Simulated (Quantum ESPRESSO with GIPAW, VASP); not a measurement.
# Do plane-wave codes agree on the shieldings of CdF2?

The same structure and functional (PBE) go through two programs with their own PAW files. All values are calculated, scalar-relativistic and without spin-orbit coupling, include the cores, and leave out the macroscopic shape term.

Space group Fm-3m (No. 225); atoms are numbered in the order of the file.

```xyz
3
Lattice="0.0000 2.6940 2.6940 2.6940 0.0000 2.6940 2.6940 2.6940 0.0000" Properties=species:S:1:pos:R:3 pbc="T T T"
Cd    0.0000    0.0000    0.0000
F     4.0410    4.0410    4.0410
F     1.3470    1.3470    1.3470
```

- VASP 6.6.1: LCHIMAG, datasets Cd and F (PBE 64), 560 eV, mesh 8×8×8
- gipaw.x (a patched development version of Quantum ESPRESSO): pslibrary recipes Cd n and F n, 55 Ry, mesh 11×11×11

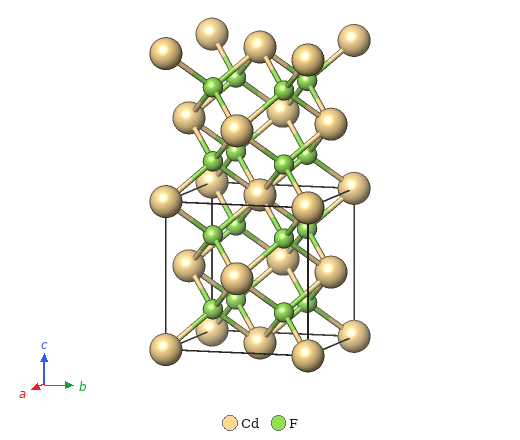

The structure (cadmium orange, fluorine green). 1×1×2 conventional cells are drawn. Some periodic images of atoms are drawn too.

**Question.** How far do the isotropic shieldings agree, site by site?

```tsv
site	like atoms	σ VASP (ppm)	σ gipaw.x (ppm)
Cd1	1	3952.3	3979.1
F2	2	334.6	336.5
```

VASP and gipaw.x, which both use linear response, differ by -26.8 ppm on Cd1 and by -1.9 ppm on F2, the extremes here. Their PAW files differ in radii and partial waves, and each program takes off its own shape term; no run here tells those causes apart. VASP's shape term for a sphere would add 12.6 ppm to every site.

Wall times in the study that this comes from, which may hold more runs than are used here (PBE, CdF2, 3 atoms), on shared hosts:

| program | run | k-mesh | cutoff | hardware | wall time |
| --- | --- | --- | --- | --- | --- |
| Quantum ESPRESSO's pw.x | SCF | 11×11×11 | 55 Ry | 4 MPI ranks of Arm Neoverse V1 | 20 s |
| Quantum ESPRESSO's gipaw.x | NMR shieldings | 11×11×11 | 55 Ry | 4 MPI ranks of Arm Neoverse V1 | 3.4 min |
| VASP | NMR shieldings and field gradients | 8×8×8 | 560 eV | 4 MPI ranks of AMD EPYC 7R43 (Zen 3) | not given |

Each time is that of one step. Some steps read the files of earlier runs, which need not all be listed here.

[Logs are printed without paths, hosts, clocks, repeated set-up lines and the standing remarks that a program may print on its own settings, such as how far it seeks lower states.]

[Hosts, paths, dates, database ids (printed as entryN), source tags and the programs' standing remarks are cut or masked in the printed files.]

[This study's Quantum ESPRESSO runs used a patched development version (8.0dev).]
